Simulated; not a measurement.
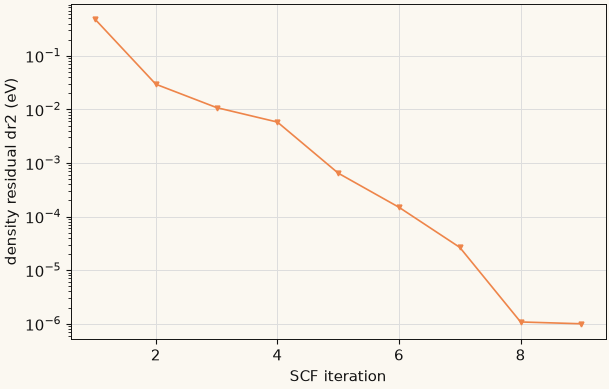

The plot shows the SCF iterations of a calculation: density residual dr2. The starting density is a sum of atomic densities corrected by a trained network.

Ti3AlC2 (12 atoms in the cell), run with an electronic-structure code.

```
crystal:
  lattice:
    - [3.0690710988, 0.0, 0.0]
    - [-1.5345355494, 2.6578935376, 0.0]
    - [0.0, 0.0, 18.6316887519]
  atoms:
    - { symbol: Ti, position: [0.0, 0.0, 0.0] }
    - { symbol: Ti, position: [0.0, 0.0, 0.5] }
    - { symbol: Ti, position: [0.3333333333, 0.6666666667, 0.1270963014] }
    - { symbol: Ti, position: [0.6666666667, 0.3333333333, 0.6270963014] }
    - { symbol: Ti, position: [0.3333333333, 0.6666666667, 0.3729036986] }
    - { symbol: Ti, position: [0.6666666667, 0.3333333333, 0.8729036986] }
    - { symbol: Al, position: [0.0, 0.0, 0.25] }
    - { symbol: Al, position: [0.0, 0.0, 0.75] }
    - { symbol: C, position: [0.3333333333, 0.6666666667, 0.5694243623] }
    - { symbol: C, position: [0.6666666667, 0.3333333333, 0.0694243623] }
    - { symbol: C, position: [0.3333333333, 0.6666666667, 0.9305756377] }
    - { symbol: C, position: [0.6666666667, 0.3333333333, 0.4305756377] }
  symmetry: { detect: false }
basis:
  ecutwfc: 500
kpoints:
  mp_grid: { grid: [12, 12, 2] }
hamiltonian:
  xc: r2scan
scf:
  occupations: { method: gaussian, width: 0.3 }
output:
  forces: true
  eigenvalues: true
  stress: true
accuracy: medium
```

Launched with:
```bash
dft run input.yaml --threads 4 --pin off --max-ram 10240MiB --backend cpu --events-out ev --progress --plain --runs-dir out
```

Was self-consistency reached?

Answer. It was still iterating, at step 9, when the time limit ended it. The residual is still falling at the last step (down to 10⁻⁶).

Read the residual at the first and at the last step drawn.

Answer. It starts near 0.5 and ends near 10⁻⁶ eV.

Timing: the run behind this (12 atoms in its input) was stopped at its time limit after 1.7 min of wall time on 4 threads of Intel Xeon at 2.5 GHz (Skylake/Cascade Lake), with a peak memory of 1.6 GiB. The host was shared with other jobs. The program was a development build.
